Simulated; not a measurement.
# How KI refracts light

KI in the cubic space group Fm3̄m, a = 7.066 Å. The run used PBE and spin–orbit coupling, for independent particles, on a mesh of 6 × 6 × 6 k-points, with Gaussian lines of 0.17 eV full width. The curves follow from the dielectric function.

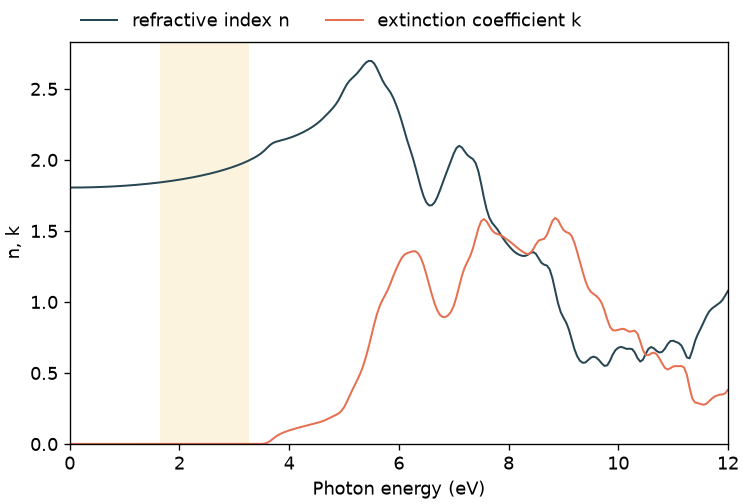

Far below the gap n is 1.80, and at 3 eV it has grown to 1.95. The smallest vertical gap on the mesh is 3.65 eV. n is largest at 5.5 eV, with 2.70. Visible light is shaded. All of it lies below the calculated gap, so a perfect crystal would be colourless at this level.

Weak waves in the curves can still stem from the k-mesh. Excitons, which would raise the index near the gap, are left out. Local fields are left out too. Since PBE tends to underestimate gaps, a measured index is probably lower.

The run (SCF and optical response, PBE, spin-orbit, KI, 2 atoms, k-mesh 6×6×6, cutoff 420 eV, dense mesh 6×6×6) took 30 s on 4 threads of Intel Xeon Platinum 8488C (Sapphire Rapids), shared host.
